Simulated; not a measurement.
**Moving the knobs of a GW run on Ta2O5 (P2/m)**

Aim: change settings of a G0W0 run on Ta2O5 (P2/m) and see what moves.

Calculated with an electronic-structure code; G0W0 on LDA, plane waves, PAW; PAW set soft_1.

### 1. The structure

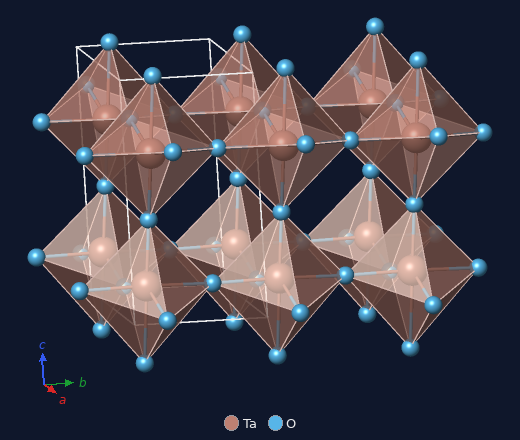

The cell as given, slightly off an axis (tantalum pink, oxygen blue). 2×2×1 cells are drawn. Some periodic images of atoms are drawn too.

The cell and positions are those that the Materials Project relaxed with its own functionals (PBE, PBE+U or r2SCAN), kept fixed. Spin-orbit coupling is left out unless a step names it.

### 2. The base run: 4×4×2 mesh, 219 empty bands, screening to 100 eV, PAW set soft_1 files

G0W0 replaces the xc potential by the self-energy, built once from these orbitals. Only a window of levels is corrected, while the sums run over the empty bands that the input names. This step takes PAW set soft_1 files.

input.yaml

```yaml
crystal:
  lattice:
    - [3.8414080139, 0.0, 0.0]
    - [0.0, 3.86271575, 0.0]
    - [-1.8189421445, 0.0, 6.5289594201]
  atoms:
    - { symbol: Ta, position: [0.64953073, 0.0, 0.79131453] }
    - { symbol: Ta, position: [0.35046927, 0.0, 0.20868547] }
    - { symbol: O, position: [0.6621243, 0.5, 0.79832929] }
    - { symbol: O, position: [0.3378757, 0.5, 0.20167071] }
    - { symbol: O, position: [0.18976057, 0.0, 0.87062125] }
    - { symbol: O, position: [0.81023943, 0.0, 0.12937875] }
    - { symbol: O, position: [0.5, 0.0, 0.5] }
kpoints:
  mp_grid: { grid: [4, 4, 2] }
hamiltonian:
  xc: lda
  pseudopotentials: { kind: paw, paw: { folder: soft_1 }, xc_functional: pbe }
scf:
  occupations: { method: fixed }
gw:
  n_empty_bands: 219
  ecut_chi: 100
  qp_bands: [v2, c2]
  qp_kpoints: band_edges
  screening: { model: contour_deformation }
```

Started as:

```console
$ dft run input.yaml --threads 2 --pin off --max-ram 92160MiB --backend cuda --events-out ev --progress --plain --runs-dir out --devices 1 --max-vram 13GiB
```

Numbers of over 12 decimals in the logs are rounded to 6 here.

Output:

```text
GPUs: using 1 of 1 available (devices: 1).
Engine: dft, x86_64-unknown-linux-gnu
Pseudopotentials: kind: paw
Pseudopotential: Ta, paw, valence charge 13, recommended cutoff 420 eV (normal), soft_1/Ta.paw
Pseudopotential: O, paw, valence charge 6, recommended cutoff 420 eV (normal), soft_1/O.paw
Functional definition: SPW92
  exchange = slater_x
  correlation = pw_c
device memory: the entry about to start is reckoned to put 1.0 GiB on a device that reports 48.7 GiB free (of which the cap on the GPU budget leaves the run 13.0 GiB)
GPU FFT provider: cuFFT
GPU libraries: cuBLAS 13.8.2, cuFFT 12.4.0, cuSOLVER 12.3.4
Crystal: 7 atoms, lattice volume = 96.878 Å³
Basis set: ecut = 420 eV, 1913 PW (Γ)
Bands: 35, of which v1, the nominal top of the filled ones, is band 28 counted from 1 (27 counted from 0)
Symmetry: 4 space group operations
Space group: P2/m (ITA 10), of the structure as read, at distance tolerance 4.6e-5 Å
k-points: 18 of 32
Non-local potential: Ta, projectors of the file, l = 0: 3, l = 1: 2, l = 2: 2, l = 3: 1
Non-local potential: O, projectors of the file, l = 0: 2, l = 1: 2, l = 2: 1
PAW form: soft (Blöchl's): semilocal exchange-correlation on the pseudo side does not see the compensation charge
PAW frozen core: Ta, regenerated for the run's functional, and the local potential with it (the file was generated under x = pbe(κ = 0.804, μ = 0.219515), c = pbe(β = 0.066725))
PAW frozen core: O, regenerated for the run's functional, and the local potential with it (the file was generated under x = pbe(κ = 0.804, μ = 0.219515), c = pbe(β = 0.066725))
PAW one-centre angular grid: Ta, 590 points (default); XC on 64 Gauss nodes
PAW one-centre angular grid: O, 110 points (default); XC on 64 Gauss nodes
Initial density: superposition of atomic densities (chi_scale 0.1, normalization cell, long waves kept (reshape's long-wave potential 0.02 eV rms))
Initial wavefunctions: pseudopotential atomic-orbital guess
GPU buffer pool allocated for 34992 grid points (all kernels)
GPU transforms: local potential and band sums: pruned to the plane-wave sphere, on 25×25×45
Functional: x = slater, c = lda
SCF iter   1: F=—  HF=-22151.318964 eV  |F-HF|=—  |Δ(HF+E_count)|=         —  Δρ=6.33e-2  dr2=3.45e0  ethr=3.10e-3  ⟨swp⟩=3.7  Hψ=2229  notcnv=0  defer=64
preconditioner: auto → Resta (q_TF=auto, 2.490 Å⁻¹)  ε∞=5.2  [insulator: Δε(μ)=2.581 eV  Ē_g=11.633 eV  n_scr=26 (ndim 8)  ℏωp=23.9 eV  f_vac=0.085  ε∞_Penn≈5.2]
SCF iter   2: F=—  HF=-22150.678916 eV  |F-HF|=—  |Δ(HF+E_count)|=   6.40e-1  Δρ=3.35e-2  dr2=7.40e-1  ethr=3.10e-3  ⟨swp⟩=2.0  Hψ=1117  notcnv=0  defer=59
SCF iter   3: F=—  HF=-22150.522545 eV  |F-HF|=—  |Δ(HF+E_count)|=   1.56e-1  Δρ=1.49e-2  dr2=2.51e-1  ethr=1.32e-3  ⟨swp⟩=2.1  Hψ=902  notcnv=0  defer=83
[...]
E_kinetic    = 1608.360761
  E_local      = -4417.567659  (includes V_loc(G=0)·N_el)
  E_nonlocal   = 264.581273
  E_hartree    = 1662.831609
  E_xc         = -982.040109
  E_vxc        = -911.709349  (∫ρ·V_xc dr)
  E_paw        = -16875.600497  (= ΣΔE_a)
  E_vpaw       = -438.608796  (= ΣTr[D̂ρ^β])
  E_aug_tail   = 0.004222  (compensation charges beyond the density's cutoff)
  E_ewald      = -3412.031471
  E_core_change = 1.002601  (= ΣΔE_core)
  E_smearing   = -0.000000  (= −TS)
  E_closure    = -0.000000  (closes the sum)
  Σ components = -22150.459271   (vs F -22150.459271, Δ=0.00e0)
--- Band table (eV; the first three rows and the last of 18) ---
  k-point 0: bands = [... 24 lower, 5.7027, 5.8061, 6.0064, 6.0231, 8.8009, 9.1958, 9.3494, 10.8723, ... 3 higher]
  k-point 1: bands = [... 24 lower, 5.7068, 5.7485, 5.8399, 5.8403, 8.7603, 9.2407, 9.3234, 10.7121, ... 3 higher]
  k-point 2: bands = [... 24 lower, 4.7095, 5.1459, 5.2377, 5.9826, 10.4151, 10.8179, 10.8907, 10.9877, ... 3 higher]
  k-point 17: bands = [... 24 lower, 4.6448, 5.9312, 6.5287, 6.6540, 9.7217, 11.5962, 12.1426, 12.7537, ... 3 higher]
--- G₀W₀: contour deformation, 6 samples at zero and on the imaginary axis and 1 off it, 32 q-points, 219 empty bands' worth ---
  eigenvalues of the whole cell's RPA ε∞ on this k-mesh (on a slab, of 1 + 4πα/V) = 4.8028, 4.9763, 7.5450; static W/v taken at q = 0 is 0.176485
  gw.qp_kpoints: band_edges: 12 of 18 stored k-points solved, in 1 pass; an edge of the gap read off the rows below is read off those points alone
    valence top: of the k-points left out ik 3 came nearest to being solved in a further pass, in band 28 (counted from 1, as in the quasiparticle table): it holds the edge there only if its correction is more favourable than any solved in that band by at least 0.501 eV; those differ by 0.075 eV
    conduction bottom: of the k-points left out ik 15 came nearest to being solved in a further pass, in band 29 (counted from 1, as in the quasiparticle table): it holds the edge there only if its correction is more favourable than any solved in that band by at least 0.922 eV; those differ by 0.134 eV
    ik  band        ε_KS         Σx   Σc(E_QP)       V_xc       Z   E_QP_lin       E_QP  E_QP is
     0    27      6.0064   -27.6995     4.7663   -22.6878  0.7443     5.7599     5.7608  root
     0    28      6.0231   -25.4893     4.5308   -20.7416  0.7268     5.8053     5.8062  root
     0    29      8.8009   -13.1697    -4.4791   -18.8464  0.7943    10.0188     9.9983  root
     0    30      9.1958   -13.3864    -4.6783   -19.3027  0.7900    10.4575    10.4338  root
     1    27      5.8399   -27.6562     4.6934   -22.7075  0.7461     5.5834     5.5845  root
     1    28      5.8403   -24.9707     4.5254   -20.1970  0.7228     5.5907     5.5920  root
     1    29      8.7603   -13.1103    -4.4630   -18.7651  0.7949     9.9721     9.9520  root
     1    30      9.2407   -13.4450    -4.7043   -19.3942  0.7893    10.5099    10.4856  root
[...]
17    27      6.5287   -26.1649     4.8220   -21.1444  0.7297     6.3295     6.3302  root
    17    28      6.6540   -26.3653     4.8292   -21.3515  0.7296     6.4688     6.4694  root
    17    29      9.7217   -13.5156    -4.9232   -19.7630  0.7804    11.0777    11.0459  root
    17    30     11.5962   -15.1255    -5.3461   -21.8967  0.7449    13.0681    13.0213  root
[key lines of the parts left out:]
SCF converged after 11 iterations
Free energy (F): -22150.459271 eV
Fermi energy:    6.653993 eV
```

It took 18 s on 1 × NVIDIA H100 80GB HBM3 (shared by 6 runs) with 2 threads of AMD EPYC 7R13 (Zen 3), shared host; peak memory 1.3 GiB.

The column dr2 measures how far the density is from self-consistency, as an energy; F and HF (Harris–Foulkes) agree once it is small.

This step gave:

- bands summed: 247
- RPA ε∞ on this mesh (eigenvalues): 4.803, 4.976, 7.545
- plane waves in the screening matrix: 221
- q-points in the mesh: 32
- G0W0 gap on the mesh: 3.483 eV
- k of the valence top: -0.5, -0.5, -0.5
- k of the conduction bottom: 0, 0, -0.5
- starting gap on the mesh: 2.106 eV
- Z at the valence top: 0.7296
- Z at the conduction bottom: 0.7949
- least direct G0W0 gap on the computed points: 4.192 eV

The gap on the mesh goes from 2.11 eV to 3.48 eV, a correction of +1.38 eV. Between the two edge states, bare exchange in place of the xc potential would open the gap by 10.67 eV, and correlation takes back 9.29 eV.

### 3. Variant: larger pair-density box

input.yaml: that of step 2 with these lines changed.

```diff
@@ -26 +26,2 @@
   screening: { model: contour_deformation }
+  ecutfock_ratio: 2
```

Output:

```text
GPUs: using 1 of 1 available (devices: 1).
[...]
GPU FFT provider: cuFFT
GPU libraries: cuBLAS 13.8.2, cuFFT 12.4.0, cuSOLVER 12.3.4
Crystal: 7 atoms, lattice volume = 96.878 Å³
Basis set: ecut = 420 eV, 1913 PW (Γ)
Bands: 35, of which v1, the nominal top of the filled ones, is band 28 counted from 1 (27 counted from 0)
[... 1 set-up line as in the run before ...]
[...]
k-points: 18 of 32
[...]
GPU buffer pool allocated for 34992 grid points (all kernels)
[...]
SCF iter   1: F=—  HF=-22151.318964 eV  |F-HF|=—  |Δ(HF+E_count)|=         —  Δρ=6.33e-2  dr2=3.45e0  ethr=3.10e-3  ⟨swp⟩=3.7  Hψ=2229  notcnv=0  defer=64
[...]
SCF iter  11: F=-22150.459271 eV  HF=-22150.459271 eV  |F-HF|=1.50e-8  |Δ(HF+E_count)|=   5.15e-9  Δρ=4.96e-6  dr2=2.46e-8  ethr=1.79e-10  ⟨swp⟩=10.0  Hψ=1858  notcnv=0
SCF 1 converged in 11 iterations: F = -22150.459271 eV  dr2 = 2.46e-8
[...]
NSCF: frozen V_eff on 18 k-points
[...]
G₀W₀ screening: q 1/18
[... further progress lines ...]
[...]
SCF converged after 11 iterations
Free energy (F): -22150.459271 eV
[...]
Internal energy: -22150.459271 eV  (E = F + TS)
E sigma→0 (E₀):  -22150.459271 eV
Fermi energy:    6.653993 eV
[...]
--- Band table (eV; the first three rows and the last of 18) ---
  k-point 0: bands = [... 24 lower, 5.7027, 5.8061, 6.0064, 6.0231, 8.8009, 9.1958, 9.3494, 10.8723, ... 3 higher]
  k-point 1: bands = [... 24 lower, 5.7068, 5.7485, 5.8399, 5.8403, 8.7603, 9.2407, 9.3234, 10.7121, ... 3 higher]
  k-point 2: bands = [... 24 lower, 4.7095, 5.1459, 5.2377, 5.9826, 10.4151, 10.8179, 10.8907, 10.9877, ... 3 higher]
  k-point 17: bands = [... 24 lower, 4.6448, 5.9312, 6.5287, 6.6540, 9.7217, 11.5962, 12.1426, 12.7537, ... 3 higher]
[...]
0    27      6.0064   -27.6995     4.7663   -22.6878  0.7443     5.7599     5.7608  root
     0    28      6.0231   -25.4893     4.5308   -20.7416  0.7268     5.8053     5.8062  root
     0    29      8.8009   -13.1697    -4.4791   -18.8464  0.7943    10.0188     9.9983  root
     0    30      9.1958   -13.3864    -4.6783   -19.3027  0.7900    10.4575    10.4338  root
     1    27      5.8399   -27.6562     4.6934   -22.7075  0.7461     5.5834     5.5845  root
     1    28      5.8403   -24.9707     4.5254   -20.1970  0.7228     5.5907     5.5920  root
     1    29      8.7603   -13.1103    -4.4630   -18.7651  0.7949     9.9721     9.9520  root
     1    30      9.2407   -13.4450    -4.7043   -19.3942  0.7893    10.5099    10.4856  root
[...]
17    27      6.5287   -26.1649     4.8220   -21.1444  0.7297     6.3295     6.3302  root
    17    28      6.6540   -26.3653     4.8292   -21.3515  0.7296     6.4688     6.4694  root
    17    29      9.7217   -13.5156    -4.9232   -19.7630  0.7804    11.0777    11.0459  root
    17    30     11.5962   -15.1255    -5.3461   -21.8967  0.7449    13.0681    13.0213  root
```

Elapsed: 26 s, on 1 × NVIDIA H100 80GB HBM3 (shared by 6 runs) with 2 threads; peak memory 1.3 GiB; 42 s of CPU time.

The G0W0 gap on the mesh is 3.483 eV.

Against the base:

```csv
setting,base,variant
ecutfock ratio,-,2
```

```
                                    quantity  variant   base
                    starting gap on the mesh    2.106  2.106
                        G0W0 gap on the mesh    3.483  3.483
least direct G0W0 gap on the computed points    4.192  4.192
                        Z at the valence top    0.730  0.730
                  Z at the conduction bottom    0.795  0.795
```

### 4. Results

* base: 3.48 eV, 18 s
* larger pair-density box: 3.48 eV, 26 s

**Reading.** Larger pair-density box: the gap moves by +0.00 eV. All runs here use a coarse mesh and modest cutoffs; they test settings and are not final values. The 4×4×2 mesh is coarse for this cell (its supercell is 14 Å along the shortest edge). The RPA ε∞ on it, from the LDA start, is 4.80, 4.98 and 7.55; such meshes misread the long-range screening, most where the gap is narrow. The many-body steps are scalar-relativistic: spin-orbit coupling is not in them.

[Paths, hosts, dates, memory and timing lines, banners, echoed tables and standing remarks are left out of the program output.]

[Logs are printed without paths, hosts, clocks, repeated set-up lines and the standing remarks that a program may print on its own settings, such as how far it seeks lower states.]

[Runs of the session that timed out or met a known fault of the program may be left out.]

[Cells called generated may have been cut or substituted from an entry of the Crystallography Open Database or the Materials Project.]

[Hosts, paths, dates, database ids (printed as entryN), source tags and the programs' standing remarks are cut or masked in the printed files.]
